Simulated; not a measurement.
This input was run:

```
crystal:
  lattice:
    - [4.3827639244, 0.0, 0.0]
    - [0.0, 4.3827639244, 0.0]
    - [0.0, 0.0, 4.3827639244]
  atoms:
    - { symbol: Mg, position: [0.0, 0.0, 0.0] }
    - { symbol: Se, position: [0.0, 0.5, 0.5] }
    - { symbol: Se, position: [0.5, 0.0, 0.5] }
    - { symbol: Se, position: [0.5, 0.5, 0.0] }
basis:
  ecutwfc: 420
kpoints:
  mp_grid: { grid: [10, 10, 10] }
  band_path:
    path:
      - [[0.0, 0.0, 0.0], [0.0, 0.5, 0.0], [0.5, 0.5, 0.0], [0.0, 0.0, 0.0], [0.5, 0.5, 0.5], [0.0, 0.5, 0.0]]
      - [[0.5, 0.5, 0.5], [0.5, 0.5, 0.0]]
    npoints: 14
hamiltonian:
  xc: pbe
scf:
  occupations: { method: gaussian, width: 0.1 }
  n_extra_bands: 10
output:
  forces: true
  stress: true
  eigenvalues: true
  populations: true
  dos: { projected: true, de: 0.02, nscf_kmesh: { grid: [12, 12, 12] } }
  bader: true
  write_density: true
  write_potential: true
  elf: true
  volumetric_format: npy
```

Command:
```bash
dft run input.yaml --threads 1 --pin off --max-ram 2560MiB --backend cpu --events-out ev --progress --plain --runs-dir out
```

What does the calculation give for the electronic structure? The path is Γ–X–M–Γ–R–X|R–M.

A metal: 3 bands cross the Fermi level along this path. Bands cross the Fermi level on X–M, M–Γ, Γ–R, R–X and R–M, and not on Γ–X. At R the nearest levels lie 1.29 eV below and 1.38 eV above the Fermi level.

The structure is an invented one, so it need not be a known or stable phase.

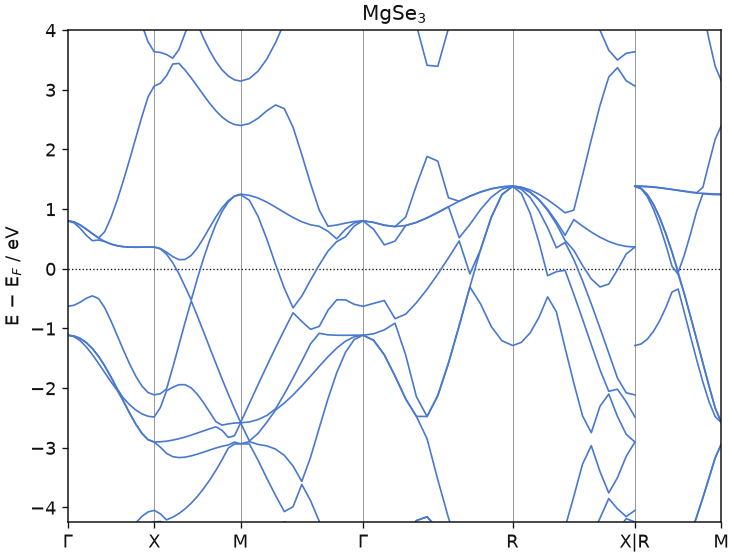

Band structure. Energies are counted from the Fermi level.

Timing: the PBE single point behind this (4 atoms in its input) took 33 s (wall time) on one thread of Intel Xeon at 2.7 GHz, with a peak memory of 0.48 GiB. The host was shared with other jobs. The program was a development build.
